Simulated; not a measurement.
## La₃Ni₂B₂N₃: geometry relaxation (part 1 of 3)

The run: geometry relaxation of La₃Ni₂B₂N₃ (I4/mmm, 10 atoms in the cell). Method and program: DFT PBE, scalar-relativistic, plane waves, PAW, no spin polarisation.

The structure derives from an entry of the Crystallography Open Database. Figures and captions count atoms from 1; the log counts them from 0 in places.

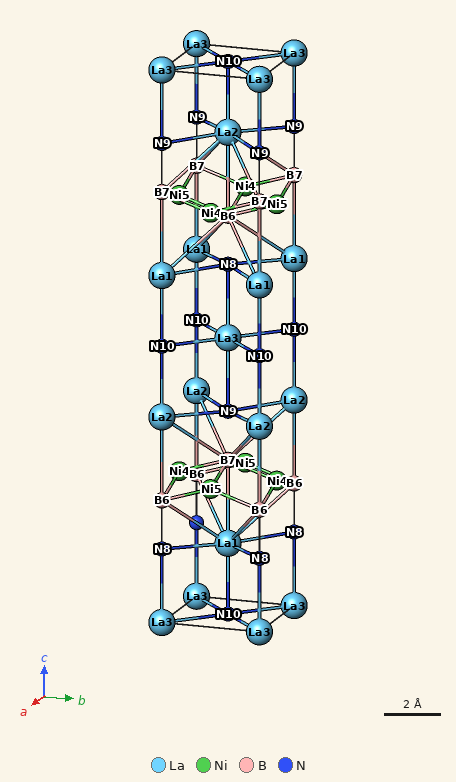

*The structure as given in the input (ball-and-stick view of the cell 2 times as large as that of the calculation, set on its symmetry axes, seen slightly off an axis; atoms are numbered from 1 in the order of the input). An atom can appear more than once, as a periodic image.*

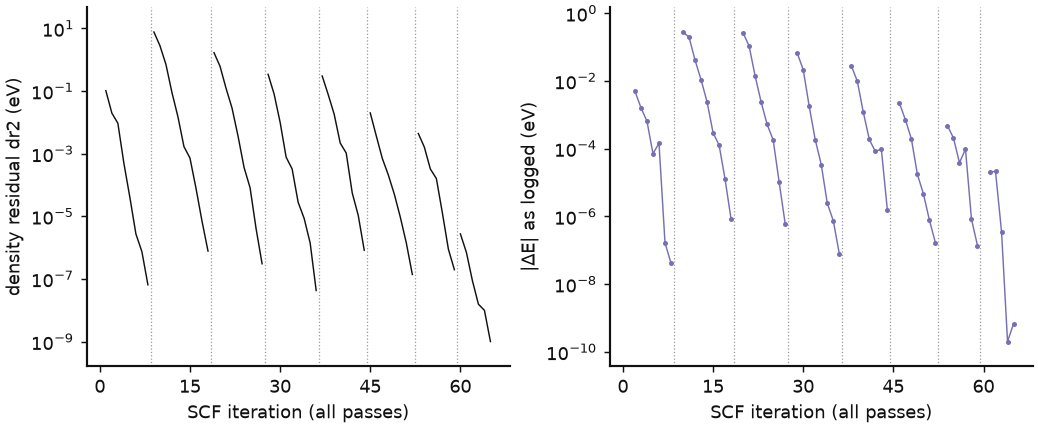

*Convergence of the self-consistent field: density residual dr2 and size of the energy change against the SCF iteration. The dotted lines part the SCF passes of the relaxation: geometry steps, rejected trials and re-solves on a re-selected basis.*

The 8 passes take 6 to 10 iterations each, 65 in all.

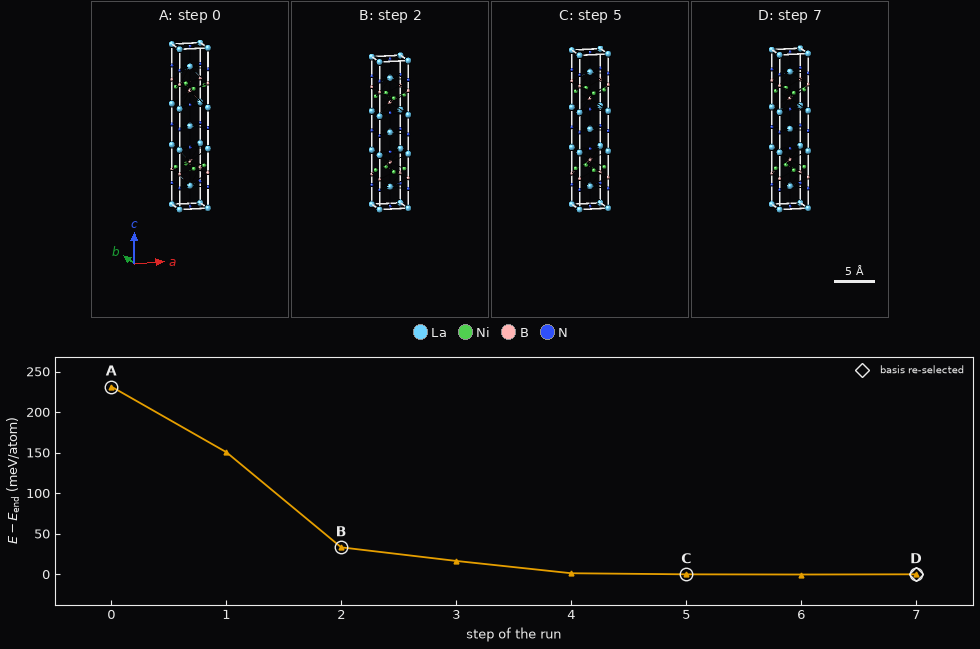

*Frames of the relaxation (ball-and-stick view of the cell 2 times as large as that of the calculation, set on its symmetry axes, seen slightly off an axis) above the curves, on which the letters mark them (the first geometry is step 0 here and step 1 in the log).*

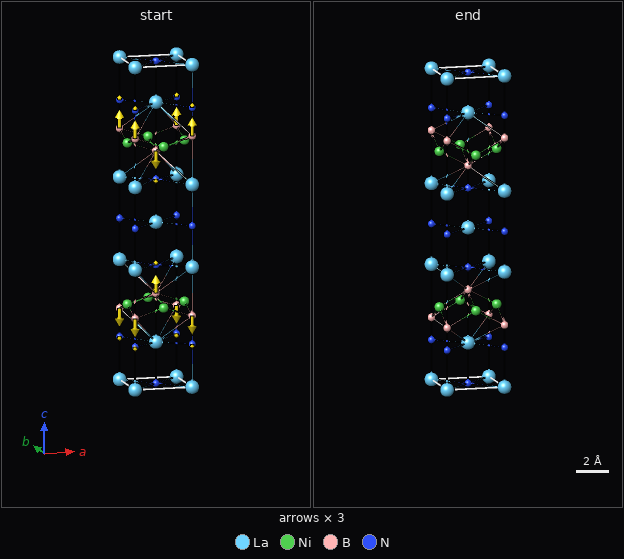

*Before (left) and after (right) the relaxation, at one scale (ball-and-stick view of the cell 2 times as large as that of the calculation, set on its symmetry axes, seen slightly off an axis). The yellow arrows give the displacements (without the part carried along by the change of the cell), magnified 3 times.*

The largest moves relative to the cell, 0.43 Å, are those of B6 and B7. By element the largest moves are B 0.43 Å, N 0.12 Å, La 0.04 Å. Ni stays in place. The drawn cell changes as follows: a = b 3.742 → 3.765 Å (+0.6 %), c 20.739 → 20.011 Å (−3.5 %); the volume changes by −2.3 %. Among the contacts that change: B6–N8 1.825 → 1.446 Å, La1–B7 3.132 → 3.412 Å, La1–B6 3.275 → 3.002 Å, La3–N8 2.758 → 2.545 Å. Among the angles that change: B6–Ni4–B6 144.4° → 123.5°, B6–Ni4–B7 95.4° → 103.0°, La1–N8–La3 87.8° → 91.2°. The space group stays I4/mmm (No. 139). The energy falls by 232 meV per atom in 6 geometry steps. The largest force component goes from 3.9 to 0.0088 eV/Å. Pressure: −0.52 GPa at the start and −0.01 GPa at the end. A last SCF at the same geometry on a re-selected plane-wave basis shifts the energy by +0.3 meV per atom. (Atoms are counted from 1 in the order of the input.)

The input that produced these results follows, with the program's output.

### The input
```yaml
crystal:
  lattice:
    - [-1.87119597, 1.87119597, 10.36933528]
    - [1.87119597, -1.87119597, 10.36933528]
    - [1.87119597, 1.87119597, -10.36933528]
  atoms:
    - { symbol: La, position: [0.628, 0.628, 0.0] }
    - { symbol: La, position: [0.372, 0.372, 0.0] }
    - { symbol: La, position: [0.0, 0.0, 0.0] }
    - { symbol: Ni, position: [0.25, 0.75, 0.5] }
    - { symbol: Ni, position: [0.75, 0.25, 0.5] }
    - { symbol: B, position: [0.221, 0.221, 0.0] }
    - { symbol: B, position: [0.779, 0.779, 0.0] }
    - { symbol: "N", position: [0.133, 0.133, 0.0] }
    - { symbol: "N", position: [0.867, 0.867, 0.0] }
    - { symbol: "N", position: [0.5, 0.5, 0.0] }
basis:
  ecutwfc: 420
kpoints:
  mp_grid: { grid: [8, 8, 8] }
hamiltonian:
  xc: pbe
scf:
  occupations: { method: gaussian, width: 0.1 }
output:
  forces: true
  stress: true
  eigenvalues: true
relax:
  adjacent_minimum: "off"
  f_tol: 0.05
  max_steps: 80
  cell: { stress_tol: 0.5 }
```

Launch command:
```bash
dft run input.yaml --threads 8 --pin off --max-ram 14336MiB --backend cpu --events-out ev --progress --plain --runs-dir out
```

### What the program printed
```
basis.fft_grid_basis auto: the FFT boxes are laid along the combinations [[1, 0, 1], [0, 1, 1], [0, 0, 1]] of the cell's own vectors, 3.742, 3.742 and 10.702 Å long. The dense box has 27×27×72 points. Along the cell's own vectors, as sized, it would have 72×72×72, 7.11 times as many. Of the 16 symmetry operations that the crystal satisfies within crystal.symmetry.tolerance (time reversal apart; of a slab, those that keep its plane) the dense box along the cell's own vectors carries 16, and the one as laid loses 12 of those. basis.fft_grid_basis: typed keeps the cell's own vectors: state it where this run's energies or levels are differenced outside the engine with another run's, or held beside a run that keeps those vectors.
Engine: dft, x86_64-unknown-linux-gnu
Pseudopotentials: kind: paw
Pseudopotential: La, paw, valence charge 11, recommended cutoff 420 eV (normal), La.paw
Pseudopotential: Ni, paw, valence charge 18, recommended cutoff 420 eV (normal), Ni.paw
Pseudopotential: B, paw, valence charge 3, recommended cutoff 420 eV (normal), B.paw
Pseudopotential: N, paw, valence charge 5, recommended cutoff 420 eV (normal), N.paw
Functional definition: PBE
  parameter kappa = 0.804
  parameter beta = 0.06672455060314922
  exchange = pbe_x(kappa = kappa, mu = beta*pi^2/3)
  correlation = pbe_c(beta = beta)
Crystal: 10 atoms, lattice volume = 145.228 Å³
Basis set: ecut = 420 eV, 2823 PW (Γ), FFT grids on a1+a3, a2+a3, a3, exchange–correlation on 54×54×144 points (8 copies of the dense FFT grid, shifted against one another)
Bands: 55, of which v1, the nominal top of the filled ones, is band 45 counted from 1 (44 counted from 0)
Symmetry: 16 space group operations
Space group: I4/mmm (ITA 139), of the structure as read, at distance tolerance 5.3e-5 Å
k-points: 59 of 512
Non-local potential: La, projectors of the file, l = 0: 3, l = 1: 2, l = 2: 2, l = 3: 3
Non-local potential: Ni, projectors of the file, l = 0: 3, l = 1: 2, l = 2: 3, l = 3: 1
Non-local potential: B, projectors of the file, l = 0: 2, l = 1: 2, l = 2: 1
Non-local potential: N, projectors of the file, l = 0: 2, l = 1: 2, l = 2: 1
PAW form: soft (Blöchl's): semilocal exchange-correlation on the pseudo side does not see the compensation charge
PAW one-centre angular grid: La, 590 points (default); XC on 64 Gauss nodes
PAW one-centre angular grid: Ni, 590 points (default); XC on 64 Gauss nodes
PAW one-centre angular grid: B, 110 points (default); XC on 64 Gauss nodes
PAW one-centre angular grid: N, 110 points (default); XC on 64 Gauss nodes
Initial density: superposition of atomic densities (neutral atoms: chi_scale 0, normalization atom), corrected by the library's trained network
Initial wavefunctions: pseudopotential atomic-orbital guess
Functional: x = pbe(κ = 0.804, μ = 0.2195149727645171), c = pbe(β = 0.06672455060314922)
SCF iter   1: F=—  HF=-31901.440388 eV  |F-HF|=—  |Δ(HF+E_count)|=         —  Δρ=6.99e-3  dr2=1.03e-1  ethr=1.77e-3  ⟨swp⟩=6.7  Hψ=13213  notcnv=0
preconditioner: auto → Kerker (q_TF=auto, 2.519 Å⁻¹)  [metal: Δε(μ)=0.017 eV  Ē_g=9.356 eV  σ=0.100 eV  W_gap=0.09  n_scr=44 (ndim 8)  ℏωp=25.4 eV  f_vac=0.000  D(μ)=1.77/eV (n_scr^D=4)]
SCF iter   2: F=—  HF=-31901.435447 eV  |F-HF|=—  |Δ(HF+E_count)|=   4.94e-3  Δρ=2.25e-3  dr2=1.98e-2  ethr=1.14e-4  ⟨swp⟩=1.7  Hψ=4170  notcnv=0  defer=9
SCF iter   3: F=—  HF=-31901.433834 eV  |F-HF|=—  |Δ(HF+E_count)|=   1.61e-3  Δρ=1.58e-3  dr2=9.41e-3  ethr=2.20e-5  ⟨swp⟩=2.0  Hψ=4601  notcnv=0  defer=9
SCF iter   4: F=—  HF=-31901.433192 eV  |F-HF|=—  |Δ(HF+E_count)|=   6.41e-4  Δρ=4.15e-4  dr2=4.97e-4  ethr=1.05e-5  ⟨swp⟩=1.7  Hψ=3122  notcnv=0  defer=9
SCF iter   5: F=—  HF=-31901.433122 eV  |F-HF|=—  |Δ(HF+E_count)|=   7.05e-5  Δρ=1.65e-4  dr2=4.01e-5  ethr=5.52e-7  ⟨swp⟩=2.0  Hψ=4868  notcnv=0  defer=9
SCF iter   6: F=—  HF=-31901.432977 eV  |F-HF|=—  |Δ(HF+E_count)|=   1.45e-4  Δρ=3.61e-5  dr2=2.74e-6  ethr=4.46e-8  ⟨swp⟩=2.0  Hψ=4427  notcnv=0  defer=14
SCF iter   7: F=—  HF=-31901.432977 eV  |F-HF|=—  |Δ(HF+E_count)|=   1.65e-7  Δρ=2.46e-5  dr2=7.43e-7  ethr=3.04e-9  ⟨swp⟩=2.0  Hψ=4876  notcnv=0  defer=15
SCF iter   8: F=-31901.432977 eV  HF=-31901.432977 eV  |F-HF|=5.10e-8  |Δ(HF+E_count)|=   4.13e-8  Δρ=5.09e-6  dr2=6.50e-8  ethr=1.11e-10  ⟨swp⟩=13.3  Hψ=17211  notcnv=0
SCF 1 converged in 8 iterations: F = -31901.432977 eV  dr2 = 6.50e-8
  greatest PAW one-centre occupation: 1.001 electrons in one spin orbital (limit 2), on the Ni atom at site 4 (counted from 0), in its partial waves of l = 1
relax step   1: F+E_penalty+E_count = -31901.43297726 eV  Δ(F+E_penalty+E_count) = +0.000e0 eV  max|allowed force component| = 3.908e0 eV/Å  Δτ_max = 0.0000 Å  P = -0.515 GPa  Ω = 145.228 Å³  (8 SCF iters, dr2 threshold 1.00e-7 eV, accepted)
Crystal: 10 atoms, lattice volume = 137.367 Å³
Basis set: ecut = 420 eV, 2661 PW (Γ), FFT grids on a1+a3, a2+a3, a3, exchange–correlation on 54×54×144 points (8 copies of the dense FFT grid, shifted against one another)
Initial density: handed on by an earlier stage of this run
Initial wavefunctions: those handed on with the density
SCF iter   1: F=—  HF=-31902.767566 eV  |F-HF|=—  |Δ(HF+E_count)|=         —  Δρ=3.35e-2  dr2=7.70e0  ethr=3.10e-3  ⟨swp⟩=14.6  Hψ=19319  notcnv=0  defer=1
preconditioner: auto → Kerker (q_TF=auto, 2.543 Å⁻¹)  [metal: Δε(μ)=0.013 eV  Ē_g=9.668 eV  σ=0.100 eV  W_gap=0.07  n_scr=42 (ndim 8)  ℏωp=26.1 eV  f_vac=0.000  D(μ)=2.47/eV (n_scr^D=12)]
SCF iter   2: F=—  HF=-31902.491004 eV  |F-HF|=—  |Δ(HF+E_count)|=   2.77e-1  Δρ=1.51e-2  dr2=2.82e0  ethr=3.10e-3  ⟨swp⟩=2.5  Hψ=4120  notcnv=0  defer=131
SCF iter   3: F=—  HF=-31902.295821 eV  |F-HF|=—  |Δ(HF+E_count)|=   1.95e-1  Δρ=1.21e-2  dr2=7.10e-1  ethr=3.10e-3  ⟨swp⟩=3.1  Hψ=3483  notcnv=0  defer=131
SCF iter   4: F=—  HF=-31902.254949 eV  |F-HF|=—  |Δ(HF+E_count)|=   4.09e-2  Δρ=6.13e-3  dr2=8.99e-2  ethr=7.89e-4  ⟨swp⟩=3.2  Hψ=4542  notcnv=0  defer=259
SCF iter   5: F=—  HF=-31902.244131 eV  |F-HF|=—  |Δ(HF+E_count)|=   1.08e-2  Δρ=2.70e-3  dr2=1.50e-2  ethr=9.99e-5  ⟨swp⟩=2.8  Hψ=5309  notcnv=0  defer=259
SCF iter   6: F=—  HF=-31902.241736 eV  |F-HF|=—  |Δ(HF+E_count)|=   2.40e-3  Δρ=6.95e-4  dr2=1.68e-3  ethr=1.66e-5  ⟨swp⟩=2.1  Hψ=5362  notcnv=0  defer=259
SCF iter   7: F=—  HF=-31902.241443 eV  |F-HF|=—  |Δ(HF+E_count)|=   2.93e-4  Δρ=3.03e-4  dr2=7.24e-4  ethr=1.87e-6  ⟨swp⟩=2.0  Hψ=4595  notcnv=0  defer=259
SCF iter   8: F=—  HF=-31902.241316 eV  |F-HF|=—  |Δ(HF+E_count)|=   1.27e-4  Δρ=1.67e-4  dr2=7.90e-5  ethr=8.04e-7  ⟨swp⟩=2.1  Hψ=3747  notcnv=0  defer=259
SCF iter   9: F=—  HF=-31902.241303 eV  |F-HF|=—  |Δ(HF+E_count)|=   1.24e-5  Δρ=5.33e-5  dr2=7.04e-6  ethr=8.78e-8  ⟨swp⟩=2.0  Hψ=5053  notcnv=0  defer=259
SCF iter  10: F=-31902.241302 eV  HF=-31902.241303 eV  |F-HF|=5.96e-7  |Δ(HF+E_count)|=   8.12e-7  Δρ=1.75e-5  dr2=7.76e-7  ethr=1.11e-9  ⟨swp⟩=17.6  Hψ=25166  notcnv=0
SCF 2 converged in 10 iterations: F = -31902.241302 eV  dr2 = 7.76e-7
relax step   2: F+E_penalty+E_count = -31902.24130196 eV  Δ(F+E_penalty+E_count) = -8.083e-1 eV  max|allowed force component| = 3.684e0 eV/Å  Δτ_max = 0.1494 Å  P = +5.892 GPa  Ω = 137.367 Å³  energy of the carried Pulay correction = +1.144e-2 eV  (10 SCF iters, dr2 threshold 1.00e-6 eV, accepted)
Crystal: 10 atoms, lattice volume = 136.788 Å³
Basis set: ecut = 420 eV, 2667 PW (Γ), FFT grids on a1+a3, a2+a3, a3, exchange–correlation on 54×54×144 points (8 copies of the dense FFT grid, shifted against one another)
iter 1 solved again at ethr=1.86e-3 eV; its pass at ethr=3.10e-3 eV (dr2=1.67e0 eV) is discarded
```

Cost: the PBE cell relaxation behind this (10 atoms in its input) took 80 s on 8 threads of Intel Xeon Platinum 8259CL (Skylake/Cascade Lake), with a peak memory of 1.1 GiB. The host was shared with other jobs. The program was a development build.
